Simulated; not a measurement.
# YMn4Al8: the cost of one run

Program: an electronic-structure code. Level of theory: DFT r²SCAN, scalar-relativistic, plane waves, PAW (the target; the first runs use scalar-relativistic PBE). These are calculated values, not measurements.

### Step 1. The system as given

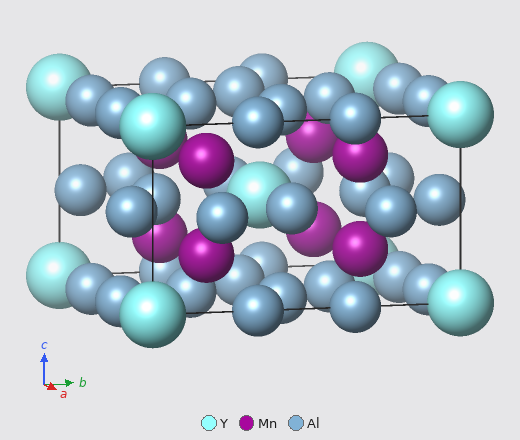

The starting structure, seen slightly off an axis (yttrium light teal, manganese purple, aluminium light blue). Atoms on the faces are drawn again on the opposite ones. The cell drawn here is the conventional one.

Coordinates:

```
Y Mn Al
1.0
    -4.41076    4.41076    2.60389
     4.41076   -4.41076    2.60389
     4.41076    4.41076   -2.60389
Y Mn Al
1 4 8
Direct
  0.00000 0.00000 0.00000
  0.50000 0.50000 0.50000
  0.50000 0.00000 0.00000
  0.00000 0.50000 0.00000
  0.00000 0.00000 0.50000
  0.00000 0.34196 0.34196
  0.34196 0.00000 0.34196
  0.65804 0.00000 0.65804
  0.00000 0.65804 0.65804
  0.50000 0.27393 0.77393
  0.27393 0.50000 0.77393
  0.72607 0.50000 0.22607
  0.50000 0.72607 0.22607
```

The moments start at Mn 3.50 μB.

### Step 2. Relaxing cell and atoms (PBE, 4×4×4 mesh)

input.yaml reads:

```yaml
crystal:
  lattice:
    - [-4.4107610904, 4.4107610904, 2.603891278]
    - [4.4107610904, -4.4107610904, 2.603891278]
    - [4.4107610904, 4.4107610904, -2.603891278]
  atoms:
    - { symbol: "Y", position: [0.0, 0.0, 0.0] }
    - { symbol: Mn, position: [0.5, 0.5, 0.5], spin: 3.5 }
    - { symbol: Mn, position: [0.5, 0.0, 0.0], spin: 3.5 }
    - { symbol: Mn, position: [0.0, 0.5, 0.0], spin: 3.5 }
    - { symbol: Mn, position: [0.0, 0.0, 0.5], spin: 3.5 }
    - { symbol: Al, position: [0.0, 0.34195573, 0.34195573] }
    - { symbol: Al, position: [0.34195573, 0.0, 0.34195573] }
    - { symbol: Al, position: [0.65804427, 0.0, 0.65804427] }
    - { symbol: Al, position: [0.0, 0.65804427, 0.65804427] }
    - { symbol: Al, position: [0.5, 0.27392892, 0.77392892] }
    - { symbol: Al, position: [0.27392892, 0.5, 0.77392892] }
    - { symbol: Al, position: [0.72607108, 0.5, 0.22607108] }
    - { symbol: Al, position: [0.5, 0.72607108, 0.22607108] }
basis:
  ecutwfc: 420
  ecutrho_ratio: 4
kpoints:
  mp_grid: { grid: [4, 4, 4] }
hamiltonian:
  xc: pbe
scf:
  occupations: { method: gaussian, width: 0.05 }
output:
  forces: true
  stress: true
  eigenvalues: true
  populations: true
magnetization:
  spin_polarized: true
relax:
  f_tol: 0.03
  max_steps: 60
  cell: { stress_tol: 0.3 }
```

The run is started by

```
dft run input.yaml --threads 8 --pin off --max-ram 22528MiB --backend cpu --events-out ev --progress --plain --runs-dir out
```

Q: Estimate wall time and peak memory on 8 threads of Arm Neoverse V1, shared host.

About 34 s, with a peak of 1.2 GiB.
